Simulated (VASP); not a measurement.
# Infrared spectrum of SiC from first principles

Moissanite (SiC, space group P6₃mc, No. 186), with a = 3.092 Å and c = 5.074 Å. The modes were computed with PBE in VASP (12 × 12 × 6 k-points), at the computed lattice constants. Each line is drawn with a width of 10 cm⁻¹, chosen for the plot; the lines are those of transverse modes, and the longitudinal ones of polar modes lie higher.

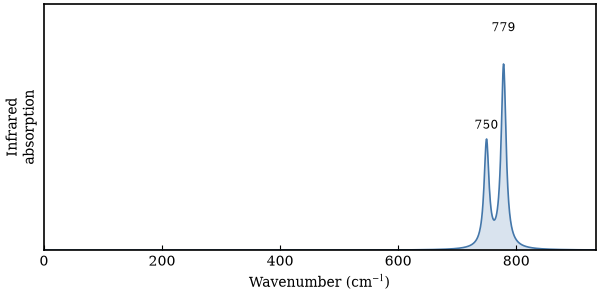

Of the 12 modes at the zone centre three are acoustic. The other 9 lie at six frequencies. The strongest infrared line is the one at 778.5 cm⁻¹.

Measured cost: 11 min on 8 MPI ranks of AMD EPYC 7R43 (Zen 3), shared host (VASP, DFPT phonons and dielectric response, PBE, SiC, 4 atoms, k-mesh 12×12×6, cutoff 520 eV).
